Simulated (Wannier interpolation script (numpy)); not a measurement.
# How HfPd turns charge current into spin current

HfPd (space group Pm3̄m, No. 221), a = 3.306 Å. PBE with spin–orbit coupling in the unnamed code, Wannier interpolation from 4 × 4 × 4 to 96 × 96 × 96 k-points, with Fermi occupations at 300 K. In σ^z_xy the upper letter is the direction of the spin, the lower ones those of current and field. The unit, (ħ/e) S/cm, gives half the numbers of ħ/2e. In this cubic crystal one number holds for every such set of perpendicular axes, up to the sign.

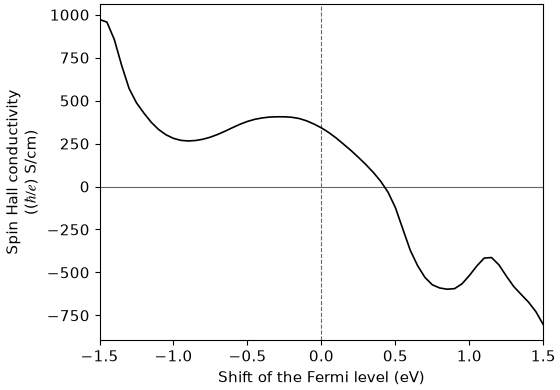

**How large is the spin Hall conductivity at the Fermi level?** 341 (ħ/e) S/cm.

**Does the sign change within the plot, and where?** Yes, at about +0.40 eV.

**Would a small change of filling matter?** Somewhat: within ±0.1 eV the value runs from 282 to 382 (ħ/e) S/cm.

Other potentials or Wannier functions can move such values by a tenth or more. Shifting the Fermi level leaves the bands as they are, which real doping does only roughly. Impurity scattering (skew scattering, side jump) isn't included. Whether HfPd takes this structure at room conditions isn't tested here.

Values given without a source come from calculations.

Run time: 45 s on 4 threads of AMD EPYC 7B13 (Zen 3), shared host (Wannier interpolation script, sums over meshes up to 96×96×96, PBE, spin-orbit, HfPd, 2 atoms, k-mesh 4×4×4, cutoff 420 eV). The earlier runs whose files it reads are not counted.
